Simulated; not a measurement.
# ³³S MAS NMR of Li₂SO₄·H₂O at two fields

Li₂SO₄·H₂O (space group P2₁, No. 4). The field gradients at the nuclei come from a PBEsol calculation by the program. ³³S has spin 3/2. Drawn is its central transition under fast spinning, to second order in the quadrupolar coupling, with 1.1 ppm of broadening; dotted lines mark the isotropic shift.

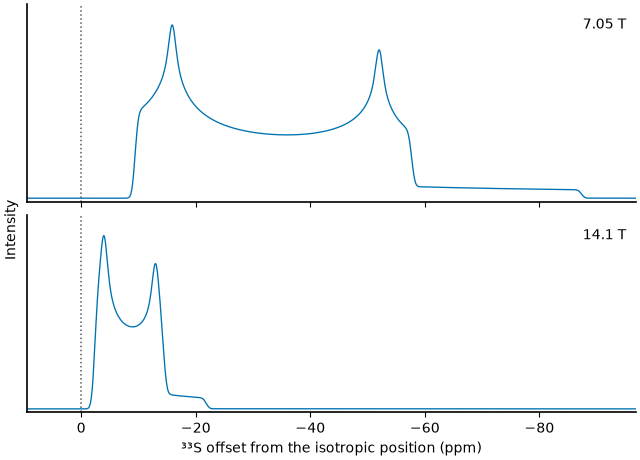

| site | neighbours | atoms in the computed cell | C_Q (MHz) | η |
| --- | --- | --- | --- | --- |
| S | four O at 1.48 to 1.49 Å | 2 | 0.86 | 0.13 |

One site gives one such line: its steps and horns come from crystallites in all orientations, not from several sites. The second-order effect pulls the line to the right of its isotropic position, the centre of gravity of S by 35.0 ppm at 7.05 T and by 8.8 ppm at 14.1 T. In ppm it falls with the square of the field, so the width shrinks by the same factor, 4.0.

Cost of the run (SCF and fields at the nuclei, PBEsol, Li2H2SO5, 20 atoms, k-mesh 4×4×3, cutoff 420 eV): 5.1 s of wall time on 8 threads of Arm Neoverse N1, shared host.
